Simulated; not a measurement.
# InCl monolayer: projected density of states

InCl monolayer, with a = 4.368 Å and b = 4.346 Å in the plane. Computed with PBEsol (a plane-wave cutoff of 420 eV and 6 × 6 × 1 k-points). The curves are smoothed (Gaussian, σ = 0.22 eV). Zero is the top of the valence band.

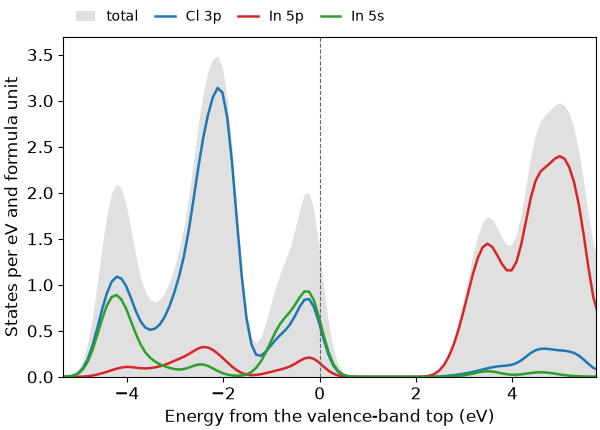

## Read from the plot

1. Where in the plot is the highest peak of filled states, and what makes it?
2. What are the lowest empty states made of?
3. What are the highest filled states made of?

## Answers

1. Near −2.1 eV; mainly Cl 3p (90 %).
2. Mostly In 5p (82 %), counted over 1.5 eV from the edge.
3. A mix of In 5s (48 %) and Cl 3p (41 %), counted over the uppermost 1 eV.

PBEsol as a rule gives too small a gap.

Cost of the run (SCF, states at listed k-points, fields at the nuclei and DOS, PBEsol, InCl, 4 atoms, k-mesh 6×6×1, cutoff 420 eV): 23 s of wall time on 2 threads of Arm Neoverse V2, shared host.
